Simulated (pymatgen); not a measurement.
# X-ray and neutron powder patterns of Ba₂CoGe₂O₇

Ba₂CoGe₂O₇, tetragonal, space group P4̄2₁m (No. 113), a = 8.392 Å and c = 5.561 Å. The two patterns below are simulations from the same structure, for Cu Kα₁ radiation (1.5406 Å) and neutrons of 2.0775 Å (without magnetic scattering). The axis Q = 4π sin θ/λ doesn’t depend on the wavelength, so lines of the same planes stand at the same place.

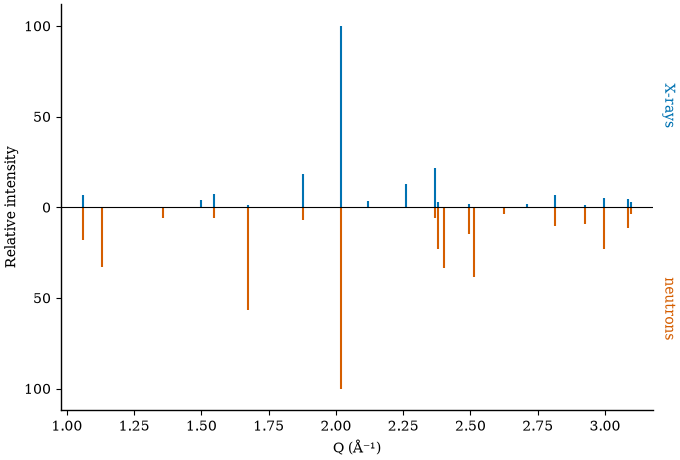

(211), at d = 3.111 Å, is the strongest line with both in the range shown. (210) goes from 1 % with X-rays to 57 % with neutrons. X-rays scatter from electrons, so Ba with 56 of them outweighs O with 8, and the atoms' scattering falls off towards high Q. Neutrons scatter from nuclei, without such a fall-off, and with scattering lengths that have nothing to do with the number of electrons: 5.1 fm for Ba, 8.2 fm for Ge, 2.5 fm for Co and 5.8 fm for O. The X-ray pattern was computed with B factors of 0.5 to 1.0 Å², the neutron pattern with B factors of 0.6 to 1.0 Å². Both patterns are scaled to their strongest line in the range shown; lines under about 2 % are missing.

Wall times of the underlying runs (pymatgen, Ba2CoGe2O7), all on 1 thread of Arm Neoverse V2, shared host:

| run | wall time |
| --- | --- |
| X-ray powder pattern | 1.5 s |
| neutron powder pattern | 1.6 s |
